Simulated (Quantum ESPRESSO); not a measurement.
# Magnetic state of GdAl2 from several starts

Does GdAl2 prefer parallel or opposed moments, or none?

Program: Quantum ESPRESSO 7.5. Level of theory: PBE with U = 6 eV on Gd f (atomic projectors); plane waves with SSSP 1.3 efficiency PBE potentials, no spin-orbit coupling. Results are calculated unless marked as measured.

## Step 1: The starting structure

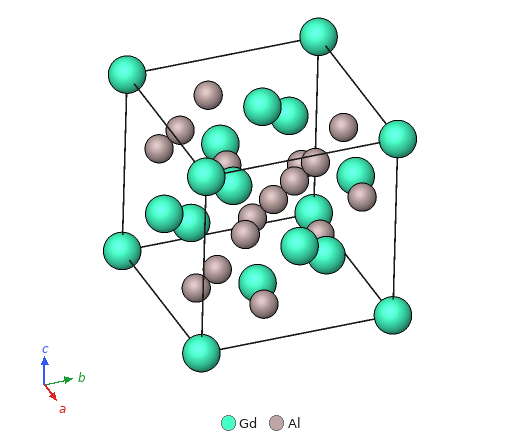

The starting structure, seen slightly off an axis (gadolinium teal, aluminium light grey). This picture shows the conventional cell, with its axes. Some periodic images of atoms are drawn too.

The cell comes from Materials Project 2023-11-01, a database of computed structures, and need not be the stable phase.

## Step 2: Run 1, typed as ferro ++

The signs are those of the starting moments on the seeded atoms, the atoms that are given a moment.

Contents of pw.in:

```
&CONTROL
  calculation = 'scf'
  prefix = 'pwscf'
  outdir = './tmp'
  pseudo_dir = './pseudo'
  disk_io = 'nowf'
/
&SYSTEM
  ibrav = 0
  celldm(1) = 8
  nat = 6
  ntyp = 2
  ecutwfc = 50
  ecutrho = 400
  nbnd = 41
  occupations = 'smearing'
  smearing = 'fd'
  degauss = 0.00367493
  nspin = 2
  starting_magnetization(1) = 0.3889
  starting_magnetization(2) = 0
/
&ELECTRONS
  conv_thr = 1.2d-08
  electron_maxstep = 150
  mixing_beta = 0.3
/
ATOMIC_SPECIES
Gd    157.2500 Gd.paw.z_18.atompaw.wentzcovitch.v1.2.upf
Al     26.9815 Al.pbe-n-kjpaw_psl.1.0.0.UPF
CELL_PARAMETERS alat
   0.0000000000000    0.9312083528628    0.9312083528628
   0.9312083528628    0.0000000000000    0.9312083528628
   0.9312083528628    0.9312083528628    0.0000000000000
ATOMIC_POSITIONS crystal
Gd      0.5000000000    0.5000000000    0.5000000000
Gd      0.7500000000    0.7500000000    0.7500000000
Al      0.1250000000    0.1250000000    0.1250000000
Al      0.6250000000    0.1250000000    0.1250000000
Al      0.1250000000    0.6250000000    0.1250000000
Al      0.1250000000    0.1250000000    0.6250000000
K_POINTS automatic
8 8 8 0 0 0
HUBBARD {atomic}
U Gd-4f 6.0000
```

Command:

```
$ OMP_NUM_THREADS=1 mpirun -n 4 pw.x -nk 4 -in pw.in > pw.out
```

The log of the run:

```text
Program PWSCF v.7.5 starts

     file Gd.paw.z_18.atompaw.wentzcovitch.v1.2.upf: wavefunction(s)  6S 0P 5D 0D 4F 0F renormalized
     file Al.pbe-n-kjpaw_psl.1.0.0.UPF: wavefunction(s)  3S 3P renormalized
     Message from routine setup:
     using ibrav=0 with symmetry is DISCOURAGED, use correct ibrav instead

     K-points division:     npool     =       4
     Subspace diagonalization in iterative solution of the eigenvalue problem:

     G-vector sticks info
     --------------------
     sticks:   dense  smooth     PW     G-vecs:    dense   smooth      PW
     Sum        3055    1531    439               111643    39597    6183

     Using Slab Decomposition

     bravais-lattice index     =            0
     lattice parameter (alat)  =       8.0000  a.u.
     unit-cell volume          =     826.8763 (a.u.)^3
     number of atoms/cell      =            6
     number of atomic types    =            2
     number of electrons       =        48.00
     number of Kohn-Sham states=           41
     kinetic-energy cutoff     =      50.0000  Ry
     charge density cutoff     =     400.0000  Ry
     scf convergence threshold =      1.2E-08
     mixing beta               =       0.3000
     number of iterations used =            8  plain     mixing
     Exchange-correlation= SLA  PW   PBX  PBC
                           (   1   4   3   4   0   0   0)
     Hubbard projectors: atomic
     Hubbard parameters of DFT+U (Dudarev formulation) in eV:
     U(Gd-4f) =  6.0000

     Internal variables: lda_plus_u =T, lda_plus_u_kind = 0

     Internal variables: orbital_resolved =F, hub_pot_fix =F, apply_U = F

     celldm(1)=   8.000000  celldm(2)=   0.000000  celldm(3)=   0.000000
     celldm(4)=   0.000000  celldm(5)=   0.000000  celldm(6)=   0.000000

     crystal axes: (cart. coord. in units of alat)
               a(1) = (   0.000000   0.931208   0.931208 )
               a(2) = (   0.931208   0.000000   0.931208 )
               a(3) = (   0.931208   0.931208   0.000000 )

     reciprocal axes: (cart. coord. in units 2 pi/alat)
               b(1) = ( -0.536937  0.536937  0.536937 )
               b(2) = (  0.536937 -0.536937  0.536937 )
               b(3) = (  0.536937  0.536937 -0.536937 )

     PseudoPot. # 1 for Gd read from file:
     Gd.paw.z_18.atompaw.wentzcovitch.v1.2.upf
     Pseudo is Projector augmented-wave + core cor, Zval = 18.0
     Generated using ATOMPAW code
     Shape of augmentation charge: BESSEL
     Using radial grid of 1110 points,  8 beta functions with:
                l(1) =   0
                l(2) =   0
                l(3) =   1
                l(4) =   1
                l(5) =   2
                l(6) =   2
                l(7) =   3
                l(8) =   3
     Q(r) pseudized with 0 coefficients

     PseudoPot. # 2 for Al read from file:
     Al.pbe-n-kjpaw_psl.1.0.0.UPF
     Pseudo is Projector augmented-wave + core cor, Zval =  3.0
     Generated using "atomic" code by A. Dal Corso  v.5.1
     Shape of augmentation charge: PSQ
     Using radial grid of 1135 points,  6 beta functions with:
                l(1) =   0
                l(2) =   0
                l(3) =   1
                l(4) =   1
                l(5) =   2
                l(6) =   2
     Q(r) pseudized with 0 coefficients

     atomic species   valence    mass     pseudopotential
     Gd               18.00   157.25000     Gd( 1.00)
     Al                3.00    26.98150     Al( 1.00)

     Starting magnetic structure
     atomic species   magnetization
     Gd              0.389
     Al              0.000

     48 Sym. Ops., with inversion, found (24 have fractional translation)

   Cartesian axes

     site n.     atom                  positions (alat units)
         1        Gd     tau(   1) = (   0.9312084   0.9312084   0.9312084  )
         2        Gd     tau(   2) = (   1.3968125   1.3968125   1.3968125  )
         3        Al     tau(   3) = (   0.2328021   0.2328021   0.2328021  )
         4        Al     tau(   4) = (   0.2328021   0.6984063   0.6984063  )
         5        Al     tau(   5) = (   0.6984063   0.2328021   0.6984063  )
         6        Al     tau(   6) = (   0.6984063   0.6984063   0.2328021  )

     number of k points=    29  Fermi-Dirac smearing, width (Ry)=  0.0037
                       cart. coord. in units 2pi/alat
        k(    1) = (   0.0000000   0.0000000   0.0000000), wk =   0.0019531
        k(    2) = (   0.0671171   0.0671171  -0.0671171), wk =   0.0156250
        k(    3) = (   0.1342342   0.1342342  -0.1342342), wk =   0.0156250
        k(    4) = (   0.2013513   0.2013513  -0.2013513), wk =   0.0156250
        k(    5) = (  -0.2684684  -0.2684684   0.2684684), wk =   0.0078125
        [... 24 further k-points ...]

     Dense  grid:   111643 G-vectors     FFT dimensions: (  72,  72,  72)

     Smooth grid:    39597 G-vectors     FFT dimensions: (  48,  48,  48)

     Generating pointlists ...
     new r_m :   0.3185 (alat units)  2.5480 (a.u.) for type    1
     new r_m :   0.2716 (alat units)  2.1729 (a.u.) for type    2

     Initial potential from superposition of free atoms

     starting charge      47.9805, renormalised to      48.0000

     STARTING HUBBARD OCCUPATIONS:

     =================== HUBBARD OCCUPATIONS ===================
     ------------------------ ATOM    1 ------------------------
     Tr[ns(  1)] (up, down, total) =   7.00000  0.00000  7.00000
     Atomic magnetic moment for atom   1 =   7.00000
     [... lines left out ...]
     ------------------------ ATOM    2 ------------------------
     Tr[ns(  2)] (up, down, total) =   7.00000  0.00000  7.00000
     Atomic magnetic moment for atom   2 =   7.00000
     [... lines left out ...]
     Number of occupied Hubbard levels =   14.0000

     Atomic wfc used for Hubbard projectors are NOT orthogonalized

     Starting wfcs are   80 randomized atomic wfcs
     Checking if some PAW data can be deallocated...

     Self-consistent Calculation

     iteration #  1     ecut=    50.00 Ry     beta= 0.30
     Davidson diagonalization with overlap
     ethr =  1.00E-02,  avg # of iterations =  3.7

     =================== HUBBARD OCCUPATIONS ===================
     ------------------------ ATOM    1 ------------------------
     Tr[ns(  1)] (up, down, total) =   7.00647  0.02130  7.02777
     Atomic magnetic moment for atom   1 =   6.98516
     [... lines left out ...]
     ------------------------ ATOM    2 ------------------------
     Tr[ns(  2)] (up, down, total) =   7.00647  0.02130  7.02777
     Atomic magnetic moment for atom   2 =   6.98516
     [... lines left out ...]
     Number of occupied Hubbard levels =   14.0555

     total energy              =   -1525.95636934 Ry
     estimated scf accuracy    <       0.50285245 Ry

     total magnetization       =    15.55 Bohr mag/cell
     absolute magnetization    =    15.84 Bohr mag/cell

     iteration #  2     ecut=    50.00 Ry     beta= 0.30
     Davidson diagonalization with overlap
     ethr =  1.05E-03,  avg # of iterations =  1.9

     total energy              =   -1526.21143257 Ry
     estimated scf accuracy    <       0.25698488 Ry

     total magnetization       =    15.44 Bohr mag/cell
     absolute magnetization    =    15.73 Bohr mag/cell

     iteration #  3     ecut=    50.00 Ry     beta= 0.30
     Davidson diagonalization with overlap
     ethr =  5.35E-04,  avg # of iterations =  1.6

     total energy              =   -1526.22431299 Ry
     estimated scf accuracy    <       0.00353716 Ry

     total magnetization       =    15.13 Bohr mag/cell
     absolute magnetization    =    15.48 Bohr mag/cell

     [... further iterations left out ...]

     iteration #  9     ecut=    50.00 Ry     beta= 0.30
     Davidson diagonalization with overlap
     ethr =  8.21E-09,  avg # of iterations =  3.0

     total energy              =   -1526.22787411 Ry
     estimated scf accuracy    <       0.00000027 Ry

     total magnetization       =    14.99 Bohr mag/cell
     absolute magnetization    =    15.24 Bohr mag/cell

     iteration # 10     ecut=    50.00 Ry     beta= 0.30
     Davidson diagonalization with overlap
     ethr =  5.55E-10,  avg # of iterations =  3.9

     total energy              =   -1526.22787423 Ry
     estimated scf accuracy    <       0.00000026 Ry

     total magnetization       =    14.99 Bohr mag/cell
     absolute magnetization    =    15.24 Bohr mag/cell

     iteration # 11     ecut=    50.00 Ry     beta= 0.30
     Davidson diagonalization with overlap
     ethr =  5.33E-10,  avg # of iterations =  4.0

     total energy              =   -1526.22787452 Ry
     estimated scf accuracy    <       0.00000002 Ry

     total magnetization       =    14.98 Bohr mag/cell
     absolute magnetization    =    15.24 Bohr mag/cell

     iteration # 12     ecut=    50.00 Ry     beta= 0.30
     Davidson diagonalization with overlap
     ethr =  3.38E-11,  avg # of iterations =  3.8

     Magnetic moment per site  (integrated on atomic sphere of radius R)
     atom   1 (R=0.318)  charge= 16.1072  magn=  7.2851
     atom   2 (R=0.318)  charge= 16.1072  magn=  7.2851
     atom   3 (R=0.272)  charge=  1.6095  magn= -0.0204
     atom   4 (R=0.272)  charge=  1.6095  magn= -0.0204
     atom   5 (R=0.272)  charge=  1.6095  magn= -0.0204
     atom   6 (R=0.272)  charge=  1.6095  magn= -0.0204

     End of self-consistent calculation

     =================== HUBBARD OCCUPATIONS ===================
     ------------------------ ATOM    1 ------------------------
     Tr[ns(  1)] (up, down, total) =   7.00990  0.01893  7.02884
     Atomic magnetic moment for atom   1 =   6.99097
     [... lines left out ...]
     ------------------------ ATOM    2 ------------------------
     Tr[ns(  2)] (up, down, total) =   7.00990  0.01893  7.02884
     Atomic magnetic moment for atom   2 =   6.99097
     [... lines left out ...]
     Number of occupied Hubbard levels =   14.0577

     [... lines left out ...]
     the Fermi energy is    10.8336 ev

!    total energy              =   -1526.22787454 Ry
     total all-electron energy =     -3310.799001 Ry
     estimated scf accuracy    <          1.3E-09 Ry
     smearing contrib. (-TS)   =      -0.00137951 Ry
     internal energy E=F+TS    =   -1526.22649503 Ry

     The total energy is F=E-TS. E is the sum of the following terms:
     one-electron contribution =    -259.96204929 Ry
     hartree contribution      =     159.33192050 Ry
     xc contribution           =     -57.72462963 Ry
     ewald contribution        =    -297.93809355 Ry
     Hubbard energy            =       0.00395429 Ry
     one-center paw contrib.   =   -1069.93759736 Ry

     total magnetization       =    14.98 Bohr mag/cell
     absolute magnetization    =    15.24 Bohr mag/cell

     convergence has been achieved in  12 iterations

=------------------------------------------------------------------------------=
   JOB DONE.
=------------------------------------------------------------------------------=
```

It took 2.4 min on 4 MPI ranks of Arm Neoverse V1, shared host; peak memory 1.8 GiB.

Spin moment in the atom's sphere by atom:

```tsv
atom	spin moment in the atom's sphere (μB)
Gd1	7.29
Gd2	7.29
Al3	-0.02
Al4	-0.02
Al5	-0.02
Al6	-0.02
```

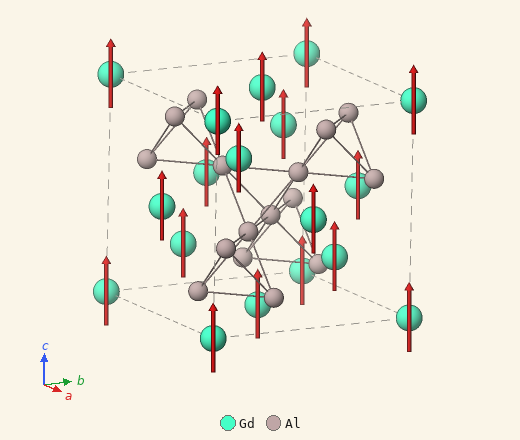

Spin moment in the atom's sphere as arrows, the longest 7.29 μB. Up and down stand for the sign. Arrows give size and sign along the axis of quantisation, drawn up and down the page. Some periodic images of atoms are drawn too.

Read from the output:

```yaml
smearing_term_ts: 0.01877 eV
magnetization: 14.98 μB
absolute_magnetization: 15.24 μB
final_state: ferromagnetic
```

(Continued in part 2 of 3.)

[Logs and program files are shortened in this print: banners, set-up blocks, solver, clock and traceback lines can be left out without a mark of their own.]

[Logs are printed without paths, hosts, clocks, repeated set-up lines and the standing remarks that a program may print on its own settings, such as how far it seeks lower states.]

[Hosts, paths, dates, database ids (printed as entryN), source tags and the programs' standing remarks are cut or masked in the printed files.]

[Where a cell is said to come from a database of computed structures, the database is the Materials Project.]
